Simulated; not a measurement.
# Ge_i (6-fold void) in ThGeO4 (I4_1/amd), charge +2, part 2 of 2

Wanted: the geometry of Ge_i (6-fold void) at charge +2 in ThGeO4 (I4_1/amd), and the states that it brings. We take a cell of 48 host atoms with 1 Ge put in.

Plane-wave PAW DFT, PBEsol; relaxation and single points of a defect supercell at fixed charge in a uniform background.

So far: The structure; Geometry, PBEsol.

## 2. Geometry, PBEsol (continued)

Level of this step: plane-wave PAW DFT, PBEsol; relaxation of all atoms of a defect supercell at fixed charge in a uniform background.

Step by step:

```
step  energy less that of the first step (eV)  largest force component (eV/Å)
   1                                   0.0000                          8.7888
   2                                  -3.7801                          2.9107
   3                                  -4.9362                          2.3656
   4                                  -5.6598                          2.0377
   5                                  -6.1725                          1.8628
   6                                  -6.5841                          0.8877
   7                                  -6.7769                          0.4804
   8                                  -6.8217                          0.4511
   9                                  -6.8110                          0.4668
  10                                  -6.8617                          0.1632
  11                                  -6.8940                          0.0916
  12                                  -6.9020                          0.3362
  13                                  -6.9150                          0.2233
  14                                  -6.9429                          0.2752
  15                                  -6.9560                          0.2847
  16                                  -6.9585                          0.2701
  17                                  -6.9827                          0.1057
  18                                  -6.9870                          0.1024
  19                                  -6.9878                          0.0715
  20                                  -6.9903                          0.0182
  21                                  -6.9903                          0.0183
```

Relaxation step 9 was tried and not accepted.

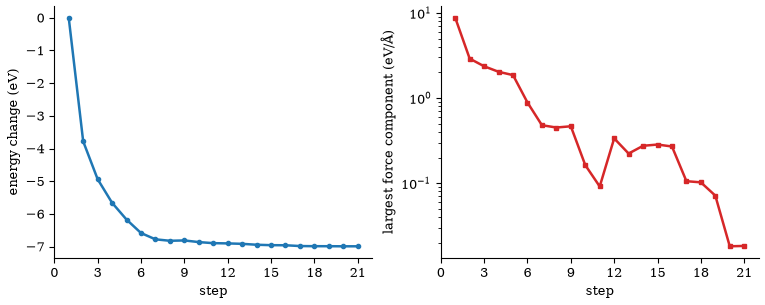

Energy and largest force along the relaxation.

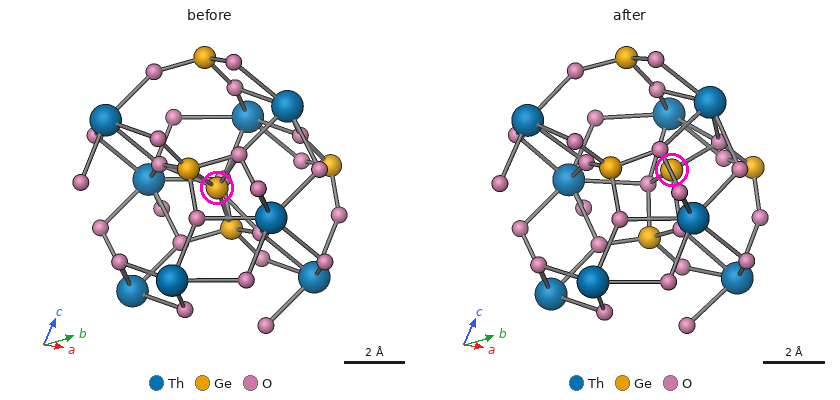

Before and after: the atoms that start within 5 Å of the centre. Ge49, which moves most, is ringed if it is among them.

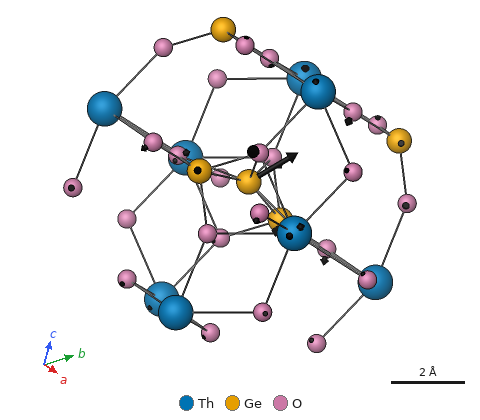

Displacements in the relaxation from the typed sites near the centre, scaled, the mean shift taken out; the longest in the cell stands for 1.28 Å.

The atoms that moved most (Å, from the sites as typed, ahead of the random displacement, the mean shift of all atoms taken out):

```
atom      dx      dy      dz  length
Ge49   1.144  -0.129   0.557   1.279
 O36  -0.051   0.653  -0.003   0.655
Ge12  -0.259  -0.237   0.002   0.351
 O40  -0.236  -0.068   0.079   0.259
 O20  -0.231  -0.113   0.002   0.258
 O41   0.133  -0.086  -0.159   0.225
 Th3   0.107  -0.157  -0.106   0.218
 O17  -0.182   0.073  -0.060   0.205
```

The largest force component ends at 0.0183 eV/Å, within the tolerance of 0.02 eV/Å. The energy fell by 6.99 eV, counted from the randomly displaced start.

Neighbours of Ge49 at the end:

```
atom  distance (Å)
 O27         1.941
 O41         1.985
 O20         1.992
 O36         2.620
Ge12         2.678
 O39         2.724
 O32         2.897
 Th8         2.959
Ge13         2.980
```

Among the atoms that came to bonding distance: O20–Ge49 1.99 Å (from 3.45).

## 3. Levels and charges at this geometry

This run also reports how far each state near the gap is spread.

qp2.point/input.yaml

```yaml
crystal:
  checkpoint: "../qp2.relax.run"
  host: checkpoint
total_charge: 2
basis:
  ecutwfc: 420
  xc_grid: 2
hamiltonian:
  xc: pbesol
kpoints:
  mp_grid: { grid: [1, 1, 1], shift: [0.25, 0.25, 0.25] }
scf:
  occupations: { method: fixed }
  max_iter: 100
output:
  forces: true
  eigenvalues: true
  charged_corrections:
    epsilon: [3.93, 3.93, 4.27]
    static_epsilon: [14.55, 14.55, 13.71]
    defect_position: [0.9065, 0.2185, 0.8435]
  eigenstates: { localisation: true }
  populations: true
  band_densities: [{ bands: [v1, v1] }, { bands: [c1, c1] }]
  write_density: true
  write_potential: true
  volumetric_format: npy
  elf: true
checkpoint:
  read: "../qp2.relax.run"
  write: "../qp2.point.run"
  compress: false
  write_wavefunctions: false
  write_every: 100000
```

Launch:

```sh
$ dft run input.yaml --threads 4 --pin off --max-ram 7536MiB --backend cpu --events-out ev --progress --plain --runs-dir out
```

Numbers of over 12 decimals in the logs are rounded to 6 here.

The log of the run:

```text
[...]
crystal.checkpoint: the structure is that of <dir>, a `relax` run, at its step 21: its result, under pbesol at a charge of 2 e; 49 atoms read, 0 with a starting moment; crystal.structure_sha256 for this input is
Th: projections on atomic orbitals take those of the free atom [Xe 4f14 5d10] 5f0 6s2 6p6 6d2 7s2, of charge +0.00 (hamiltonian.pseudopotentials.projection_atoms); [...]
[...]
Crystal: 49 atoms, lattice volume = 684.155 Å³
Basis set: ecut = 420 eV, 13357 PW (Γ), exchange–correlation on 144×144×144 points (8 copies of the dense FFT grid, shifted against one another)
Bands: 255, of which v1, the nominal top of the filled ones, is band 206 counted from 1 (205 counted from 0)
Symmetry: 1 space group operations
[...]
k-points: 1
[...]
SCF iter   1: F=—  HF=-160749.455636 eV  |F-HF|=—  |Δ(HF+E_count)|=         —  Δρ=2.78e-6  dr2=7.20e-8  ethr=5.52e-11  ⟨swp⟩=3.0  Hψ=628  notcnv=0
[...]
SCF iter   2: F=-160749.455636 eV  HF=-160749.455636 eV  |F-HF|=2.12e-8  |Δ(HF+E_count)|=   2.64e-8  Δρ=1.81e-6  dr2=3.42e-8  ethr=1.75e-11  ⟨swp⟩=8.0  Hψ=1364  notcnv=0
SCF 1 converged in 2 iterations: F = -160749.455636 eV  dr2 = 3.42e-8
[...]
SCF converged after 2 iterations
Free energy (F): -160749.455636 eV
[...]
Internal energy: -160749.455636 eV  (E = F + TS)
E sigma→0 (E₀):  -160749.455636 eV
Fermi energy:    9.295438 eV
[...]
--- Forces (eV/Å), atoms counted from 1 ---
  atom   1  Th    -0.00423937     0.00347904    -0.00392203
  atom   2  Th    -0.00837668     0.00499448     0.00206547
  [... 4 atoms left out ...]
  atom   7  Th    -0.00842875    -0.00425187    -0.00761479
  [... 4 atoms left out ...]
  atom  12  Ge    -0.00104077    -0.00636679    -0.00775160
  atom  13  Ge     0.00810611     0.00792749     0.00297344
  [... 10 atoms left out ...]
  atom  24  O      0.00212706    -0.00216280     0.00146801
  [... 2 atoms left out ...]
  atom  27  O      0.00293262     0.01597463     0.00285027
  [... 4 atoms left out ...]
  atom  32  O     -0.00089224    -0.00378004    -0.00058417
  [... 3 atoms left out ...]
  atom  36  O     -0.00311645     0.00261763    -0.00514122
  [... 4 atoms left out ...]
  atom  41  O      0.00820486     0.00264931    -0.00437592
  [... 3 atoms left out ...]
  atom  45  O      0.00165508    -0.00322908     0.00175354
  [... 3 atoms left out ...]
  atom  49  Ge    -0.01355635    -0.00745576    -0.01338771
  max |Σ_I F_I| component: 6.27e-5 eV/Å
[...]
F Makov-Payne    = n/a  (the rows are of the electrons' constant alone; dft place-levels tells what screens the charge)
[...]
--- Band table (eV) ---
[...]
--- Löwdin populations: 49 sites ---
  site symbol       q [e]
     0     Th     10.7656
     1     Th     10.7854
  [... 4 atoms left out ...]
     6     Th     10.7627
  [... 4 atoms left out ...]
    11     Ge     12.5049
    12     Ge     12.5544
  [... 10 atoms left out ...]
    23      O      6.5770
  [... 2 atoms left out ...]
    26      O      6.6139
  [... 4 atoms left out ...]
    31      O      6.6112
  [... 3 atoms left out ...]
    35      O      6.6327
  [... 4 atoms left out ...]
    40      O      6.6192
  [... 3 atoms left out ...]
    44      O      6.5932
  [... 3 atoms left out ...]
    48     Ge     13.1397
  spilling = 0.003824 (of n_electrons = 412.000000)
--- Band densities, each state counted as filled ---
  window                                       electrons  max residual (eV)  cut levels
  bands: [v1, v1]                               2.000000             2.7e-9           0
  bands: [c1, c1]                               2.000000             5.2e-5           0
```

Wall time 8 s (4 threads of Arm Neoverse V2, shared host); peak memory 1.3 GiB; 29 s of CPU time.

States next to the filling edge at the first k-point, on the run's own zero (eigenstates.tsv). The participation number counts the atoms that a state is spread over, of 49; bands count from 0.

```
spin  band  energy (eV)  occupation  participation  largest share on  share
both   200        7.789        2.00           21.5               O30   0.13
both   201        7.828        2.00           27.8               O32   0.07
both   202        7.862        2.00           24.2               O36   0.08
both   203        7.950        2.00           17.3               O18   0.11
both   204        8.140        2.00           11.3               O36   0.18
both   205        9.295        2.00            5.9               O36   0.28
both   206       12.264        0.00           39.2              Ge49   0.06
both   207       12.671        0.00           13.7              Ge49   0.20
both   208       12.750        0.00           17.4              Ge49   0.16
both   209       12.941        0.00           20.6              Ge12   0.11
both   210       13.027        0.00           23.7               Th5   0.10
```

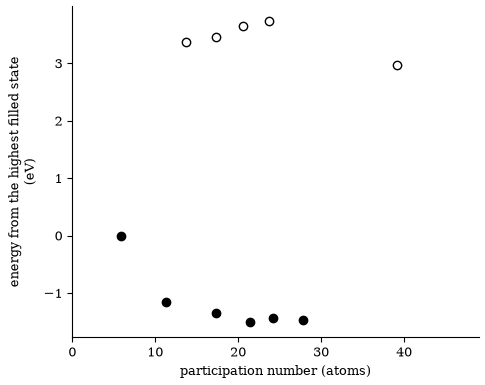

States next to the filling edge at the first k-point: energy against spread. Filled marks are occupied, open marks empty.

Under PBEsol at one point at (¼, ¼, ¼), the highest filled state is spread over 6 of 49 atoms, and the lowest empty one, 2.97 eV above it, is spread over 39 of 49 atoms.

Löwdin populations of the atoms near the centre, and their excess over far atoms of the same element, which can also hold differences between inequivalent host sites (the log counts sites from 0):

```
atom  distance from the centre (Å)  electrons  excess
Ge49                          1.28     13.140   0.632
 O32                          1.95      6.611   0.028
 O41                          1.95      6.619   0.036
 O27                          2.07      6.614   0.031
Ge13                          2.19     12.554   0.046
Ge12                          2.32     12.505  -0.003
 O45                          2.53      6.593   0.010
 O36                          2.62      6.633   0.049
```

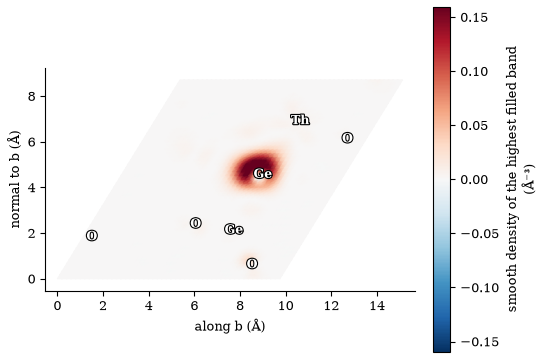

Smooth density of the highest filled band in the bc plane at fractional x = 0.906, through the centre, with atoms of Th and Ge and O within 0.45 Å of it.

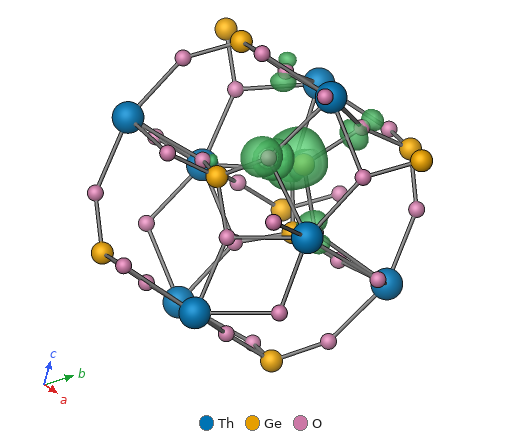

Surfaces of smooth density of the highest filled band = ±0.079 Å⁻³, which hold about 50 % of the integral of its size. The two colours are the two signs. Atoms within 5.5 Å of the centre are drawn.

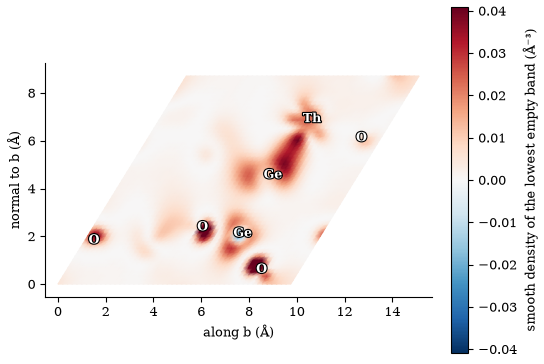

Smooth density of the lowest empty band in the bc plane at fractional x = 0.906, through the centre, with atoms of Th and Ge and O within 0.45 Å of it.

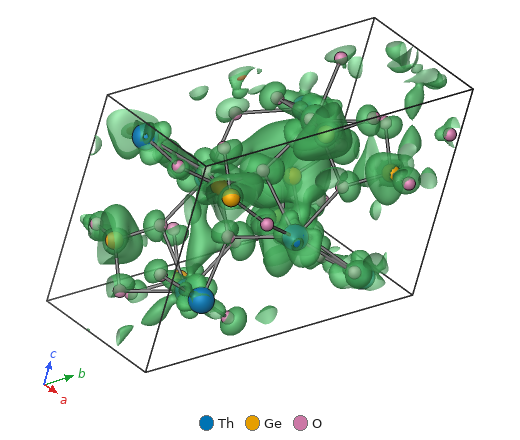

Surfaces of smooth density of the lowest empty band = ±0.0069 Å⁻³, which hold about 50 % of the integral of its size. The two colours are the two signs. Bonds to atoms that aren't drawn are left out.

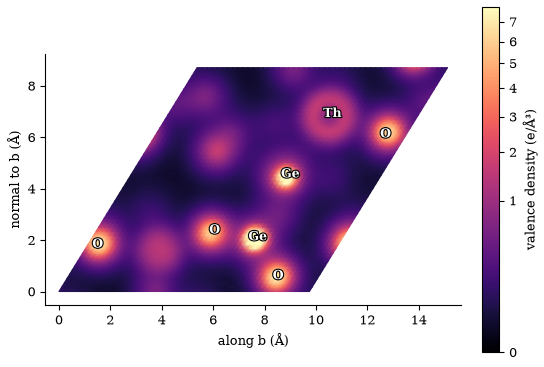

Valence density in the bc plane at fractional x = 0.906, through the centre, with atoms of Th and Ge and O within 0.45 Å of it. It is the smooth field of the valence electrons, not physical close to the nuclei. The colour scale is stretched toward low values.

## 4. A variation

The same structure is run with another model, to see what that does to the forces and levels; the change is named below.

qp2.try1/input.yaml

```yaml
crystal:
  lattice:
    - [0.0, 7.23753662, 6.53044721]
    - [7.23753662, 0.0, 6.53044721]
    - [7.23753662, 7.23753662, 0.0]
  atoms:
    - { symbol: Th, position: [0.00225551, -0.00761372, 0.49449488] }
    - { symbol: Th, position: [0.26751521, 0.2374276, 0.75592791] }
[... 4 atom lines left out ...]
    - { symbol: Th, position: [0.63292118, 0.11507886, 0.87796658] }
[... 4 atom lines left out ...]
    - { symbol: Ge, position: [0.87753962, 0.37413468, 0.58994751] }
    - { symbol: Ge, position: [0.01634697, -0.01044847, 0.01005934] }
[... 6 atom lines left out ...]
    - { symbol: O, position: [0.7609591, 0.56169675, 0.90616111] }
[... 3 atom lines left out ...]
    - { symbol: O, position: [0.87483771, 0.18514412, 0.6201007] }
[... 2 atom lines left out ...]
    - { symbol: O, position: [0.70572688, 0.39150338, 0.78329578] }
[... 4 atom lines left out ...]
    - { symbol: O, position: [0.8258767, 0.01738869, 1.00060855] }
[... 3 atom lines left out ...]
    - { symbol: O, position: [1.04751115, 0.13249154, 0.042939] }
[... 4 atom lines left out ...]
    - { symbol: O, position: [0.02937441, 0.37672095, 0.64155123] }
[... 3 atom lines left out ...]
    - { symbol: O, position: [0.18083112, 1.00507895, 0.81449314] }
[... 3 atom lines left out ...]
    - { symbol: Ge, position: [0.86210016, 0.34966628, 0.87027082] }
  host:
    repeats: [1, 1, 1]
    atoms:
      - { symbol: Th, position: [0.0, 0.0, 0.5] }
      - { symbol: Th, position: [0.25, 0.25, 0.75] }
      # ... 46 more atoms of the perfect host
total_charge: 2
basis:
  ecutwfc: 420
  xc_grid: 2
hamiltonian:
  xc: pbesol
  hubbard: { sites: [{ species: Th, l: f, u_eff: 5.0 }], double_counting: fll }
kpoints:
  mp_grid: { grid: [1, 1, 1], shift: [0.25, 0.25, 0.25] }
scf:
  occupations: { method: tetrahedron_uncorrected }
  max_iter: 100
output:
  forces: true
  eigenvalues: true
  charged_corrections:
    epsilon: [3.93, 3.93, 4.27]
    static_epsilon: [14.55, 14.55, 13.71]
    defect_position: [0.9065, 0.2185, 0.8435]
```

The log of the run:

```text
[...]
Warning: scf.occupations.method: one k-point leaves the tetrahedra no width, so the bands are filled by fermi_dirac at 0.0002 eV. [...]
[...]
Ge: projections on atomic orbitals take those of the free atom [Ar] 3d10 4s2 4p2, of charge +0.00 (hamiltonian.pseudopotentials.projection_atoms); the dataset's partial waves leave at most 1.2e-6 of an orbital's norm unspanned inside its sphere
O: projections on atomic orbitals take those of the free atom [He] 2s2 2p4, of charge +0.00 (hamiltonian.pseudopotentials.projection_atoms); the dataset's partial waves leave at most 1.9e-8 of an orbital's norm unspanned inside its sphere
[...]
Crystal: 49 atoms, lattice volume = 684.155 Å³
Basis set: ecut = 420 eV, 13357 PW (Γ), exchange–correlation on 144×144×144 points (8 copies of the dense FFT grid, shifted against one another)
Bands: 255, of which v1, the nominal top of the filled ones, is band 206 counted from 1 (205 counted from 0)
Symmetry: 1 space group operations
[...]
k-points: 1
[...]
SCF iter   1: F=—  HF=-160748.735651 eV  |F-HF|=—  |Δ(HF+E_count)|=         —  Δρ=7.27e-2  dr2=3.55e1  ethr=3.10e-3  ⟨swp⟩=5.0  Hψ=893  notcnv=0  defer=36
[...]
SCF iter  13: F=-160738.682897 eV  HF=-160738.682897 eV  |F-HF|=1.06e-8  |Δ(HF+E_count)|=   4.30e-8  Δρ=1.05e-6  dr2=7.68e-9  ethr=2.43e-11  ⟨swp⟩=21.0  Hψ=1606  notcnv=0
SCF 1 converged in 13 iterations: F = -160738.682897 eV  dr2 = 7.68e-9
[...]
SCF converged after 13 iterations
Free energy (F): -160738.682897 eV
[...]
Internal energy: -160738.682897 eV  (E = F + TS)
E sigma→0 (E₀):  -160738.682897 eV
Fermi energy:    10.950208 eV
[...]
--- Forces (eV/Å), atoms counted from 1 ---
  atom   1  Th    -0.01514740    -0.04382086     0.04326806
  atom   2  Th     0.03348232    -0.11132030    -0.03629319
  [... 4 atoms left out ...]
  atom   7  Th     0.06847548     0.05067297     0.10794373
  [... 4 atoms left out ...]
  atom  12  Ge    -0.04821299    -0.05235289    -0.01445292
  atom  13  Ge    -0.02889264     0.01309395    -0.01349819
  [... 10 atoms left out ...]
  atom  24  O      0.22331504    -0.01307113     0.22381936
  [... 2 atoms left out ...]
  atom  27  O     -0.06819326     0.01820580     0.09314154
  [... 4 atoms left out ...]
  atom  32  O      0.02156093     0.22618467     0.17390408
  [... 3 atoms left out ...]
  atom  36  O     -0.11731239     0.00814140    -0.13359003
  [... 4 atoms left out ...]
  atom  41  O      0.02351454    -0.03366198    -0.10974319
  [... 3 atoms left out ...]
  atom  45  O      0.21638194    -0.00504283    -0.22186001
  [... 3 atoms left out ...]
  atom  49  Ge    -0.13165167    -0.09394428    -0.03488665
  max |Σ_I F_I| component: 2.70e-5 eV/Å
[...]
--- Band table (eV) ---
[...]
Occupation matrices written to <dir>
```

Wall time 16 s (4 threads); peak memory 1.4 GiB.

The change under test: hamiltonian.hubbard and scf.occupations.method = "tetrahedron_uncorrected" (was "fixed"). Keys that steer the run, such as step limits, occupations and the start, can differ too, as the input shows.

With another functional, other potentials or another cell content the total energies don't compare. The largest force component is 0.342 eV/Å, against 0.018 at the end of the first run.

## 5. Summary of results

| Item | Value |
| --- | --- |
| charge | +2 |
| total moment | none, the run has no spin polarisation |
| energy gained in the first finished relaxation of this state as set up | 6.99 eV, from the start as set up |
| largest displacement from the places given at the start | 1.28 Å |
| neighbours of Ge49 | O 1.94, O 1.98, O 1.99, O 2.62, Ge 2.68, O 2.72 Å |
| highest filled state at the first k-point | spread over 6 of 49 atoms |
| lowest empty state at the first k-point | 2.97 eV above it, spread over 39 of 49 atoms |

In words: At charge +2 the cell relaxes by 6.99 eV from its start (a figure that depends in part on that start) in its first finished relaxation; after the last one (PBEsol) atoms stand up to 1.28 Å from the places given at the start; at the first k-point the highest filled state is spread over 6 of 49 atoms and the lowest empty one lies 2.97 eV above it. The energy fell by 6.990 eV from the randomly displaced start; against the sites as typed, Ge49 ends farthest off, by 1.28 Å, once the mean shift is taken out. Ge49 ends 1.28 Å from where it was put, so the defect's name tells the start alone. Keep in mind: one k-point off the zone centre stands for the whole zone; PBEsol makes the gap too small and tends to spread out bound carriers; spin–orbit coupling, which can matter with heavy atoms, is left out.

[Logs are printed without paths, hosts, clocks, repeated set-up lines and the standing remarks that a program may print on its own settings, such as how far it seeks lower states.]

[Hosts, paths, dates, database ids (printed as entryN), source tags and the programs' standing remarks are cut or masked in the printed files.]

[A defect's name tells the site on which it was built; relaxed atoms can leave that site.]

[For some hosts the program warned that the k-mesh of the response run may be too coarse for force constants and the static dielectric constant; such warnings are not shown here.]
